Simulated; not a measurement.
# Counting the atoms in a cell of Sr₂RuO₄

Sr₂RuO₄, tetragonal, space group I4/mmm (No. 139), a = 3.879 Å and c = 12.883 Å. The picture shows the structure after relaxing cell and atoms with PBE.

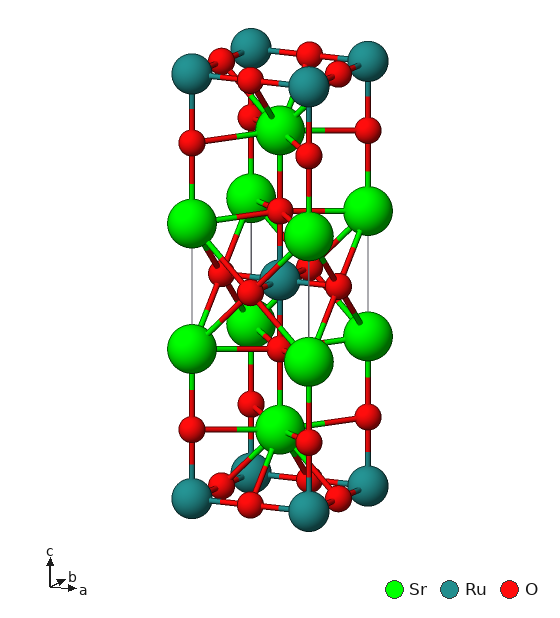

The picture shows more atoms than one cell owns: a corner is shared by eight cells, an edge by four and a face by two. That gives:

| element | place | drawn | share of each | atoms |
| --- | --- | --- | --- | --- |
| Sr | on an edge | 8 | 1/4 | 2 |
| Sr | inside | 2 | 1 | 2 |
| Ru | at a corner | 8 | 1/8 | 1 |
| Ru | inside | 1 | 1 | 1 |
| O | on an edge | 16 | 1/4 | 4 |
| O | on a face | 4 | 1/2 | 2 |
| O | inside | 2 | 1 | 2 |

So the cell holds 4 Sr, 2 Ru and 8 O, which is two formula units of Sr₂RuO₄.

Its volume is 193.86 Å³ and the atoms in it weigh 680.61 u, so the density is 680.61 × 1.6605 / 193.86 = 5.83 g/cm³.

Run time: 67 s on 4 threads of Arm Neoverse V2, shared host (cell relaxation, PBE, Sr2RuO4, 7 atoms, k-mesh 12×12×12, cutoff 420 eV).
